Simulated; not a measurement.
# Cs₂Zn₃S₄: crystal structure

Cs₂Zn₃S₄ (space group Ibam, No. 72), a = 5.679 Å, b = 11.089 Å and c = 13.487 Å. Cell and atoms were relaxed with LDA.

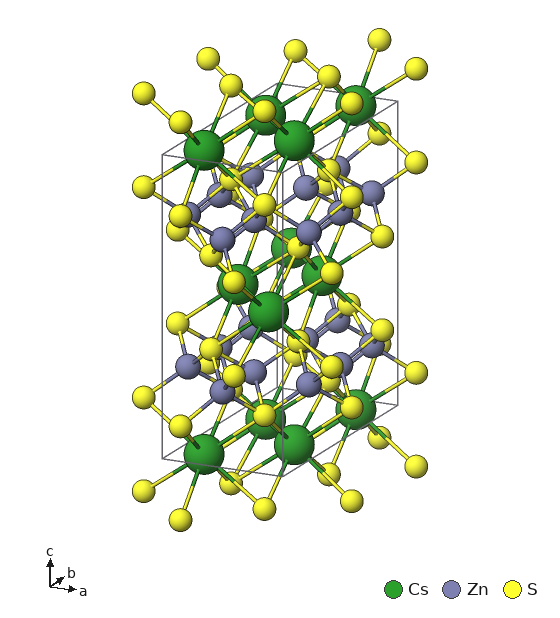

Thin lines mark the conventional cell. Atoms beyond the cell are drawn where they complete the neighbours of those inside.

## Questions

1. How many S atoms surround each Cs, and how are they arranged?
2. How many S atoms surround each Zn, and how are they arranged?

## Answers

1. Eight S, at the corners of a cube, six at 3.44–3.50 Å and two at 3.58 Å.
2. Four S, at the corners of a distorted tetrahedron, 2.29–2.39 Å away.

Whether Cs₂Zn₃S₄ takes this structure at room conditions isn't tested here.

Measured cost: 2.9 min on 4 threads of Arm Neoverse V2, shared host (cell relaxation, LDA, Cs2Zn3S4, 18 atoms, k-mesh 6×6×6, cutoff 420 eV).
